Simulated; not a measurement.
**The vacancy V_O in AlBO3 (R-3c) at charge −1**

Wanted: the geometry of V_O at charge −1 in AlBO3 (R-3c), and the states that it brings. We take a cell of 80 host atoms with 1 O taken out.

Method: plane-wave PAW DFT, PBEsol; relaxation of all atoms of a supercell at fixed charge in a uniform background.

### Step 1. Set-up

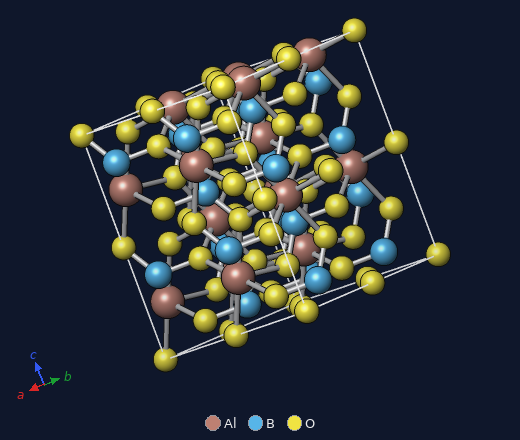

The cell as given, slightly off an axis (aluminium pink, boron blue, oxygen yellow). Bonds to atoms that aren't drawn are left out. Some periodic images of atoms are drawn too.

The cell holds 79 atoms: 16 Al, 16 B and 47 O. Its edges and angles: a = 10.516 Å, b = 10.516 Å, c = 10.516 Å, α = 50.4°, β = 50.4°, γ = 50.4°. It derives from AlBO3 (space group R-3c). Nearest the centre at fractional (0.625, 0.471, 0.279): B62 at 1.38 Å, Al42 at 1.93 Å, Al70 at 1.93 Å, O26 at 2.39 Å, O79 at 2.39 Å, O67 at 2.68 Å, O28 at 2.68 Å, O45 at 2.68 Å. The cell carries charge −1.

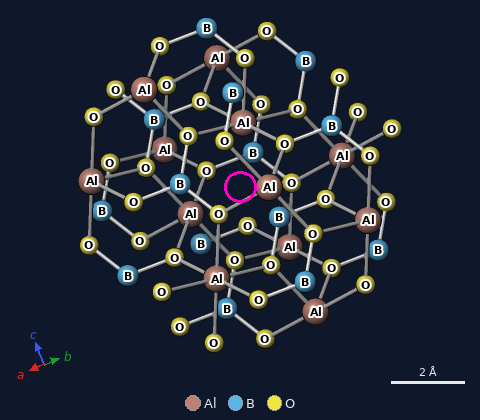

The atoms within 5 Å of the centre. A ring marks the centre wherever it is empty.

As a file:

```xyz
79
Lattice="4.4753 2.5838 9.1583 -4.4753 2.5838 9.1583 0.0000 -5.1676 9.1583" Properties=species:S:1:pos:R:3 pbc="T T T"
Al    0.0000    0.0000    0.0000
Al    0.0000    0.0000    6.8687
B     0.0000    0.0000    3.4343
B     0.0000    0.0000   10.3030
O    -1.5468    0.0953    8.0135
O     0.8559    1.2919    8.0135
O    -0.6909    1.3872    5.7239
O     1.5468   -0.0953    5.7239
O    -0.8559   -1.2919    5.7239
O     0.6909   -1.3872    8.0135
Al    0.0000   -2.5838    4.5791
Al    0.0000   -2.5838   11.4478
B     0.0000   -2.5838    8.0135
B     0.0000   -2.5838   14.8822
O    -1.5468   -2.4885   12.5926
O     0.8559   -1.2919   12.5926
O    -0.6909   -1.1966   10.3030
O     1.5468   -2.6791   10.3030
O    -0.8559   -3.8757   10.3030
O     0.6909   -3.9710   12.5926
Al   -2.2377    1.2919    4.5791
Al   -2.2377    1.2919   11.4478
B    -2.2377    1.2919    8.0135
B    -2.2377    1.2919   14.8822
O    -3.7845    1.3872   12.5926
O    -1.3817    2.5838   12.5926
O    -2.9285    2.6791   10.3030
O    -0.6909    1.1966   10.3030
O    -3.0936    0.0000   10.3030
O    -1.5468   -0.0953   12.5926
Al   -2.2377   -1.2919    9.1583
Al   -2.2377   -1.2919   16.0270
B    -2.2377   -1.2919   12.5926
B    -2.2377   -1.2919   19.4613
O    -3.7845   -1.1966   17.1717
O    -1.3817    0.0000   17.1717
O    -2.9285    0.0953   14.8822
O    -0.6909   -1.3872   14.8822
O    -3.0936   -2.5838   14.8822
O    -1.5468   -2.6791   17.1717
Al    2.2377    1.2919    4.5791
Al    2.2377    1.2919   11.4478
B     2.2377    1.2919    8.0135
B     2.2377    1.2919   14.8822
O     3.0936    2.5838   12.5926
O     1.5468    2.6791   10.3030
O     3.7845    1.1966   10.3030
O     1.3817    0.0000   10.3030
O     2.9285   -0.0953   12.5926
Al    2.2377   -1.2919    9.1583
Al    2.2377   -1.2919   16.0270
B     2.2377   -1.2919   12.5926
B     2.2377   -1.2919   19.4613
O     0.6909   -1.1966   17.1717
O     3.0936    0.0000   17.1717
O     1.5468    0.0953   14.8822
O     3.7845   -1.3872   14.8822
O     1.3817   -2.5838   14.8822
O     2.9285   -2.6791   17.1717
Al    0.0000    2.5838    9.1583
Al    0.0000    2.5838   16.0270
B     0.0000    2.5838   12.5926
B     0.0000    2.5838   19.4613
O    -1.5468    2.6791   17.1717
O     0.8559    3.8757   17.1717
O    -0.6909    3.9710   14.8822
O     1.5468    2.4885   14.8822
O    -0.8559    1.2919   14.8822
O     0.6909    1.1966   17.1717
Al    0.0000    0.0000   13.7374
Al    0.0000    0.0000   20.6061
B     0.0000    0.0000   17.1717
B     0.0000    0.0000   24.0404
O    -1.5468    0.0953   21.7509
O     0.8559    1.2919   21.7509
O    -0.6909    1.3872   19.4613
O     1.5468   -0.0953   19.4613
O    -0.8559   -1.2919   19.4613
O     0.6909   -1.3872   21.7509
```

Known beforehand: the electronic dielectric constant, (3.35, 3.35, 3.06), and the static one, (8.63, 8.63, 8.51), computed on the host (DFPT, PBEsol).

The cell's shortest repeat is 9.0 Å.

The run is spin-polarised, with the moment locked to 1 μB.

### Step 2. Relaxation, PBEsol

Random displacements of about 0.05 Å break the site symmetry at the start, so that the relaxation can reach a distorted minimum if there is one. Forces are taken at one point at (¼, ¼, ¼). The cell holds 1 electron more than the neutral one, with a uniform background that keeps it neutral on the whole. The electron count is odd, so at least one spin is unpaired; this run locks the moment at 1 μB.

Contents of qm1_M1.relax/input.yaml:

```yaml
crystal:
  lattice:
    - [2.23765212, 1.29190906, 4.57913253]
    - [-2.23765212, 1.29190906, 4.57913253]
    - [0.0, -2.58381811, 4.57913253]
  atoms:
    - { symbol: Al, position: [0.0, 0.0, 0.0] }
    - { symbol: Al, position: [0.5, 0.5, 0.5] }
    - { symbol: B, position: [0.25, 0.25, 0.25] }
    - { symbol: B, position: [0.75, 0.75, 0.75] }
    - { symbol: O, position: [0.25, 0.941263, 0.558737] }
    - { symbol: O, position: [0.941263, 0.558737, 0.25] }
    - { symbol: O, position: [0.441263, 0.75, 0.058737] }
    - { symbol: O, position: [0.75, 0.058737, 0.441263] }
    - { symbol: O, position: [0.058737, 0.441263, 0.75] }
    - { symbol: O, position: [0.558737, 0.25, 0.941263] }
  supercell: [2, 2, 2]
  defects: [{ vacancy: 44 }]
total_charge: -1
basis:
  ecutwfc: 420
  xc_grid: 2
hamiltonian:
  xc: pbesol
kpoints:
  mp_grid: { grid: [1, 1, 1], shift: [0.25, 0.25, 0.25] }
magnetization:
  spin_polarized: true
  initial_magnetization: 1
  spin_locking: { lock_magnetization: hard }
scf:
  occupations: { method: fixed }
  max_iter: 100
output:
  forces: true
  charged_corrections:
    epsilon: [3.35, 3.35, 3.06]
    static_epsilon: [8.63, 8.63, 8.51]
    defect_position: [0.625, 0.471048, 0.278952]
relax:
  f_tol: 0.02
  max_steps: 60
  random_displacement: { amplitude: 0.05, seed: 7080 }
checkpoint:
  write: "../qm1_M1.relax.run"
  compress: false
  write_wavefunctions: true
  write_every: 100000
```

The run is started by

```sh
$ dft run input.yaml --threads 32 --pin off --max-ram 84787MiB --backend cuda --events-out ev --progress --plain --runs-dir out --max-vram 78GiB
```

Numbers of over 12 decimals in the logs are rounded to 6 here.

What it wrote:

```text
[... repeated set-up lines and file paths are left out, and long positions are rounded to six places ...]
Engine: dft, aarch64-unknown-linux-gnu
Pseudopotentials: kind: paw
Pseudopotential: Al, paw, valence charge 3, recommended cutoff 420 eV (normal), Al.paw
Pseudopotential: B, paw, valence charge 3, recommended cutoff 420 eV (normal), B.paw
Pseudopotential: O, paw, valence charge 6, recommended cutoff 420 eV (normal), O.paw
Functional definition: PBEsol
  exchange = pbesol_x
  correlation = pbesol_c
device memory: the entry about to start is reckoned to put 5.2 GiB on a device that reports 182.5 GiB free (of which the cap on the GPU budget leaves the run 78.0 GiB)
GPU FFT provider: cuFFT
GPU libraries: cuBLAS 13.8.1, cuFFT 12.4.0, cuSOLVER 12.3.2
GPU matrix products: emulated (plane waves: as basis.precision tells), large ones in fixed point in workspaces of 1.00 GiB
Crystal: 79 atoms, lattice volume = 635.403 Å³
Basis set: ecut = 420 eV, 12439 PW (Γ), exchange–correlation on 144×144×144 points (8 copies of the dense FFT grid, shifted against one another)
Bands: 269, of which v1, the nominal top of the filled ones, is band 190 counted from 1 (189 counted from 0)
Symmetry: 1 space group operations
k-points: 1
Non-local potential: Al, projectors of the file, l = 0: 2, l = 1: 2, l = 2: 1
Non-local potential: B, projectors of the file, l = 0: 2, l = 1: 2, l = 2: 1
Non-local potential: O, projectors of the file, l = 0: 2, l = 1: 2, l = 2: 1
PAW form: soft (Blöchl's): semilocal exchange-correlation on the pseudo side does not see the compensation charge
PAW frozen core: Al, regenerated for the run's functional, and the local potential with it (the file was generated under x = pbe(κ = 0.804, μ = 0.219515), c = pbe(β = 0.066725))
PAW frozen core: B, regenerated for the run's functional, and the local potential with it (the file was generated under x = pbe(κ = 0.804, μ = 0.219515), c = pbe(β = 0.066725))
PAW frozen core: O, regenerated for the run's functional, and the local potential with it (the file was generated under x = pbe(κ = 0.804, μ = 0.219515), c = pbe(β = 0.066725))
PAW one-centre angular grid: Al, 110 points (default); XC on 64 Gauss nodes
PAW one-centre angular grid: B, 110 points (default); XC on 64 Gauss nodes
PAW one-centre angular grid: O, 110 points (default); XC on 64 Gauss nodes
Initial density: superposition of atomic densities (chi_scale 0.1, normalization cell, long waves kept (reshape's long-wave potential 0.17 eV rms))
Starting moments: Σ|m| = 1 μB on 79 of 79 sites
Initial wavefunctions: pseudopotential atomic-orbital guess
GPU buffer pool allocated for 373248 grid points (all kernels)
GPU transforms: local potential and band sums: pruned to the plane-wave sphere, on 72×72×72
Functional: x = pbesol(κ = 0.804, μ = 0.123457), c = pbesol(β = 0.046)
SCF iter   1: F=—  HF=-37299.480397 eV  |Δ(HF+E_count)|=         —  Δρ=6.05e-2 (↑5.99e-2 ↓6.05e-2)  dr2=8.38e1  dr2_m=1.33e-1  M=1.000 μB ∫|m|=1.010 μB  Hψ=1564
preconditioner: auto → Resta (q_TF=auto, 2.503 Å⁻¹)  ε∞=3.4  [insulator: Δε(μ)=0.562 eV  Ē_g=18.514 eV  n_scr=180 (ndim 8)  ℏωp=28.7 eV  f_vac=0.000  ε∞_Penn≈3.4]
spin=Collinear: Resta preconditioning applied to the charge; magnetization (m = ρ↑ − ρ↓) channel mixes plain (no charge-response kernel on spin).
SCF iter   2: F=—  HF=-37281.344261 eV  |Δ(HF+E_count)|=    1.81e1  Δρ=3.28e-2 (↑3.17e-2 ↓3.28e-2)  dr2=2.25e1  dr2_m=1.21e-2  M=1.000 μB ∫|m|=1.010 μB  Hψ=912
SCF iter   3: F=—  HF=-37275.553855 eV  |Δ(HF+E_count)|=    5.79e0  Δρ=1.31e-2 (↑1.31e-2 ↓1.31e-2)  dr2=2.19e0  dr2_m=6.12e-3  M=1.000 μB ∫|m|=1.047 μB  Hψ=789
SCF iter   4: F=—  HF=-37275.213547 eV  |Δ(HF+E_count)|=   3.40e-1  Δρ=2.36e-3 (↑2.36e-3 ↓2.19e-3)  dr2=1.24e-1  dr2_m=1.49e-3  M=1.000 μB ∫|m|=1.104 μB  Hψ=855
SCF iter   5: F=—  HF=-37275.205942 eV  |Δ(HF+E_count)|=   7.60e-3  Δρ=7.74e-4 (↑7.74e-4 ↓7.32e-4)  dr2=9.21e-3  dr2_m=1.92e-4  M=1.000 μB ∫|m|=1.121 μB  Hψ=748
SCF iter   6: F=—  HF=-37275.210565 eV  |Δ(HF+E_count)|=   4.62e-3  Δρ=3.68e-4 (↑3.68e-4 ↓3.00e-4)  dr2=2.59e-3  dr2_m=8.42e-5  M=1.000 μB ∫|m|=1.133 μB  Hψ=793
SCF iter   7: F=—  HF=-37275.210402 eV  |Δ(HF+E_count)|=   1.63e-4  Δρ=9.22e-5 (↑9.22e-5 ↓8.77e-5)  dr2=1.21e-4  dr2_m=5.13e-6  M=1.000 μB ∫|m|=1.136 μB  Hψ=689
SCF iter   8: F=—  HF=-37275.210462 eV  |Δ(HF+E_count)|=   5.96e-5  Δρ=3.88e-5 (↑3.88e-5 ↓2.76e-5)  dr2=3.26e-5  dr2_m=1.56e-6  M=1.000 μB ∫|m|=1.138 μB  Hψ=678
SCF iter   9: F=—  HF=-37275.210461 eV  |Δ(HF+E_count)|=   3.16e-7  Δρ=1.27e-5 (↑1.27e-5 ↓9.45e-6)  dr2=3.04e-6  dr2_m=1.58e-7  M=1.000 μB ∫|m|=1.139 μB  Hψ=1293
SCF iter  10: F=-37275.210461 eV  HF=-37275.210461 eV  |Δ(HF+E_count)|=   1.59e-7  Δρ=3.57e-6 (↑3.57e-6 ↓3.24e-6)  dr2=2.22e-7  dr2_m=1.84e-8  M=1.000 μB ∫|m|=1.139 μB  Hψ=928
SCF 1 converged in 10 iterations: F = -37275.210461 eV  dr2 = 2.22e-7
  greatest PAW one-centre occupation: 0.865 electrons in one spin orbital (limit 2), on the O atom at site 78 (counted from 0), in its partial waves of l = 0
relax step   1: F+E_penalty+E_count = -37275.21046116 eV  Δ(F+E_penalty+E_count) = +0.000e0 eV  max|allowed force component| = 4.240e0 eV/Å  Δτ_max = 0.0000 Å  (10 SCF iters, dr2 threshold 1.00e-5 eV, accepted)
[...]
relax step   2: F+E_penalty+E_count = -37276.98378127 eV  Δ(F+E_penalty+E_count) = -1.773e0 eV  max|allowed force component| = 2.678e0 eV/Å  Δτ_max = 0.0977 Å  (7 SCF iters, dr2 threshold 1.00e-4 eV, accepted)
relax step   3: F+E_penalty+E_count = -37278.08013073 eV  Δ(F+E_penalty+E_count) = -1.096e0 eV  max|allowed force component| = 1.089e0 eV/Å  Δτ_max = 0.1596 Å  (7 SCF iters, dr2 threshold 1.00e-4 eV, accepted)
relax step   4: F+E_penalty+E_count = -37278.30402321 eV  Δ(F+E_penalty+E_count) = -2.239e-1 eV  max|allowed force component| = 5.693e-1 eV/Å  Δτ_max = 0.0942 Å  (6 SCF iters, dr2 threshold 1.00e-4 eV, accepted)
relax step   5: F+E_penalty+E_count = -37278.36140203 eV  Δ(F+E_penalty+E_count) = -5.738e-2 eV  max|allowed force component| = 1.492e-1 eV/Å  Δτ_max = 0.0351 Å  (5 SCF iters, dr2 threshold 5.36e-5 eV, accepted)
relax step   6: F+E_penalty+E_count = -37278.36691114 eV  Δ(F+E_penalty+E_count) = -5.509e-3 eV  max|allowed force component| = 7.135e-2 eV/Å  Δτ_max = 0.0220 Å  (6 SCF iters, dr2 threshold 1.53e-6 eV, accepted)
[...]
relax step   7: F+E_penalty+E_count = -37278.36915731 eV  Δ(F+E_penalty+E_count) = -2.246e-3 eV  max|allowed force component| = 1.826e-2 eV/Å  Δτ_max = 0.0077 Å  (6 SCF iters, accepted)
NSCF: frozen V_eff on 1 k-points
the band table was solved once a step of the walk had ended and its energy, with any forces and stress, was formed, with the checks that follow a solve (3368 applications of the Hamiltonian). They found nothing against the state; [...]
SCF converged after 6 iterations
Stability checked in part: among states of this total moment the steps that led to this state did not find it unstable. No probe was made; neither looks for a lower state of another moment (fixed_total_moment; see scf.lower_state_search)
Magnetization: 1.0000 μB (190.0000 up, 189.0000 down)
Absolute magnetization: 1.0637 μB (∫|ρ↑−ρ↓|, with the PAW one-centre terms)
Spin contamination: 0.0035 ħ² per cell (⟨S²⟩ above its minimum at these occupations)
Per-site moments (μB) at R_I (Å): [(0.000276917, 0.791084), (0.000297939, 0.788131), (1.4380998409305198e-5, 0.569093), [... 6 left out ...]
Free energy (F): -37278.369157 eV
Harris-Foulkes:  -37278.369157 eV  (|F-HF|=2.01e-8)
Internal energy: -37278.369157 eV  (E = F + TS)
E sigma→0 (E₀):  -37278.369157 eV
Fermi energy:    11.752770 (↑ 11.752770, ↓ 8.411646) eV
--- Per-component energies (eV) ---
  E_band       = -51.660556
  E_kinetic    = 9570.078986
  E_local      = -16546.238800  (includes V_loc(G=0)·N_el)
  E_nonlocal   = 2614.431047
  E_hartree    = 5828.654769
  E_xc         = -4603.811768
  E_vxc        = -5522.378283  (∫ρ·V_xc dr)
  E_paw        = -15682.206790  (= ΣΔE_a)
  E_vpaw       = -1824.983398  (= ΣTr[D̂ρ^β])
  E_aug_tail   = 0.119865  (compensation charges beyond the density's cutoff)
  E_ewald      = -18461.596597
  E_core_change = 2.200131  (= ΣΔE_core)
  E_smearing   = -0.000000  (= −TS)
  E_closure    = -0.000000  (closes the sum)
  E_deformation_potential = -17.021516  (in the stress; not in F)
  Σ components = -37278.369157   (vs F -37278.369157, Δ=0.00e0)
--- Forces (eV/Å), atoms counted from 1 ---
  atom   1  Al    -0.00661911     0.00290980     0.01010942
  atom   2  Al     0.00737754    -0.00148265    -0.00597341
  [... 4 atoms left out ...]
  [... 73 more lines of this table ...]
  max |Σ_I F_I| component: 6.59e-5 eV/Å
--- Charged-cell corrections in eV (Makov–Payne, q = -1.000 e, ε = [8.630, 8.630, 8.510]) ---
  F (periodic)     = -37278.369157  (uncorrected; the corrections below are reported, never added to it)
  E_corr1          = +0.278857  (monopole, q²α_M/2ε̄L, of the cell on which ε is isotropic)
  F Makov-Payne    = -37278.090300  (F + E_corr1; no measured alignment; for a localised charge, not one spread in a band: unchecked)
  no potential alignment in this run, which stands beside a crystal: run the host's input off dft write-host-input, and read the two finished runs by dft place-levels (neither reads a slab, a wire or a sheet, whose cell leaves a vacuum)
--- Band table (eV) ---
  k-point 0 ↑: bands = ["-13.2487", "-12.8351", "-12.2806", "-12.2765", "-12.2527", "-12.2408", "-12.2190", "-12.1727", "-12.0454", [... rest cut ...]
  k-point 0 ↓: bands = ["-13.2439", "-12.8299", "-12.2763", "-12.2696", "-12.2499", "-12.2378", "-12.2118", "-12.1702", "-12.0417", [... rest cut ...]
--- Relaxed structure (7 steps of the walk, 7 accepted, 0 SCFs on fresh bases) ---
  F+E_penalty+E_count = -37278.36915731 eV   max|allowed force component| = 1.826e-2 eV/Å
  atoms:
    - { symbol: Al, position: [-0.000989, 0.001603, 0.000367] }
    - { symbol: Al, position: [0.250841, 0.251538, 0.246254] }
    [... 4 atoms left out ...]
  [... 73 more lines of this table ...]
```

The job ended after 5.3 s (1 × NVIDIA GB200 with 32 threads of Arm Neoverse V2, shared host; peak memory 1.5 GiB; 27 s of CPU time).

Step by step:

| step | energy less that of the first step (eV) | largest force component (eV/Å) |
| --- | --- | --- |
| 1 | 0.0000 | 4.2401 |
| 2 | -1.7733 | 2.6775 |
| 3 | -2.8697 | 1.0890 |
| 4 | -3.0936 | 0.5693 |
| 5 | -3.1509 | 0.1492 |
| 6 | -3.1564 | 0.0714 |
| 7 | -3.1587 | 0.0183 |

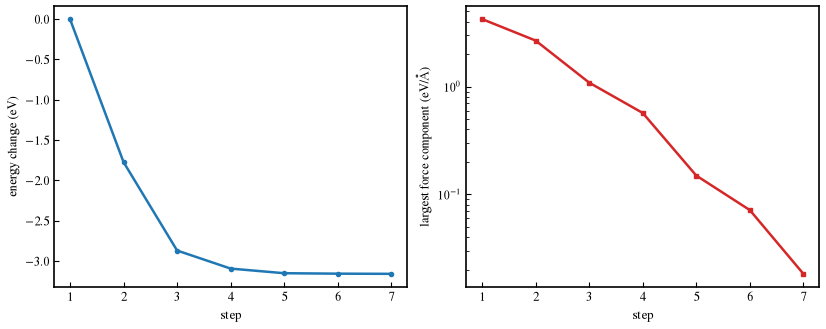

Energy and largest force along the relaxation.

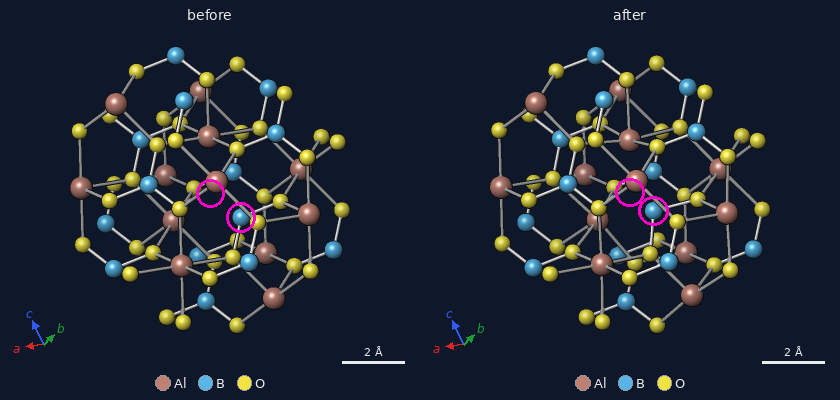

Before and after: the atoms that start within 5 Å of the centre. B62, which moves most, is ringed if it is among them. A ring with no atom in it marks the empty centre.

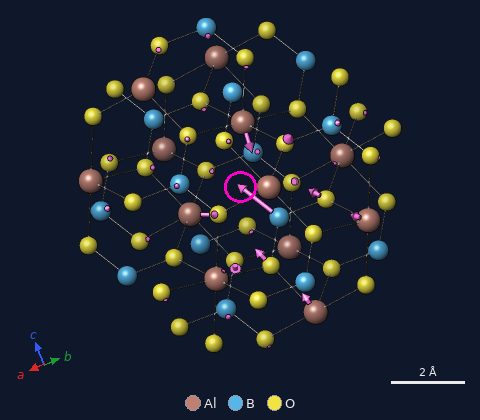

Displacements in the relaxation from the typed sites near the centre, exaggerated, the mean shift taken out; the longest in the cell stands for 0.33 Å. A ring marks the centre wherever it is empty.

The atoms that moved most (Å, from the sites as typed, ahead of the random displacement, the mean shift of all atoms taken out):

| atom | dx | dy | dz | length |
| --- | --- | --- | --- | --- |
| B62 | 0.164 | -0.286 | 0.001 | 0.330 |
| Al70 | 0.012 | 0.156 | -0.020 | 0.158 |
| Al42 | -0.140 | 0.067 | 0.020 | 0.157 |
| O79 | 0.044 | -0.102 | 0.034 | 0.117 |
| O26 | 0.065 | -0.090 | -0.034 | 0.116 |
| O46 | 0.016 | 0.035 | -0.109 | 0.116 |
| O68 | -0.039 | 0.004 | 0.108 | 0.115 |
| Al71 | 0.023 | -0.085 | 0.044 | 0.098 |

The largest force component ends at 0.0183 eV/Å, within the tolerance of 0.02 eV/Å. The energy fell by 3.16 eV, counted from the randomly displaced start.

Neighbours of the ideal centre at the end:

| atom | distance (Å) |
| --- | --- |
| B62 | 1.053 |
| Al70 | 1.797 |
| Al42 | 1.803 |
| O26 | 2.293 |
| O79 | 2.294 |
| O16 | 2.653 |
| O49 | 2.654 |
| O30 | 2.683 |
| O45 | 2.687 |
| O67 | 2.732 |
| O28 | 2.735 |

### Step 3. What came out

```yaml
charge: −1
total_moment: 1.00 μB, locked in the input
energy_gained_in_the_first_finished_relaxation_of_this_state_as_set_up: 3.16 eV, from the randomly displaced start
largest_displacement_from_the_ideal_sites: 0.33 Å
atoms_nearest_to_the_centre: B 1.05, Al 1.80, Al 1.80, O 2.29, O 2.29, O 2.65, O 2.65, O 2.68, O 2.69 Å
```

At charge −1 the cell relaxes by 3.16 eV from its start (a figure that depends in part on that start) in its first finished relaxation; after the last one (PBEsol) atoms stand up to 0.33 Å from the ideal sites. The energy fell by 3.159 eV from the randomly displaced start; against the sites as typed, B62 ends farthest off, by 0.33 Å, once the mean shift is taken out. The character of the states at the filling edge was not obtained, because no run with that analysis finished for this charge. Limits: one k-point off the zone centre stands for the whole zone; the images are only 9.0 Å apart; PBEsol makes the gap too small and tends to spread out bound carriers.

[Logs are printed without paths, hosts, clocks, repeated set-up lines and the standing remarks that a program may print on its own settings, such as how far it seeks lower states.]

[Hosts, paths, dates, database ids (printed as entryN), source tags and the programs' standing remarks are cut or masked in the printed files.]

[A defect's name tells the site on which it was built; relaxed atoms can leave that site.]

[For some hosts the program warned that the k-mesh of the response run may be too coarse for force constants and the static dielectric constant; such warnings are not shown here.]
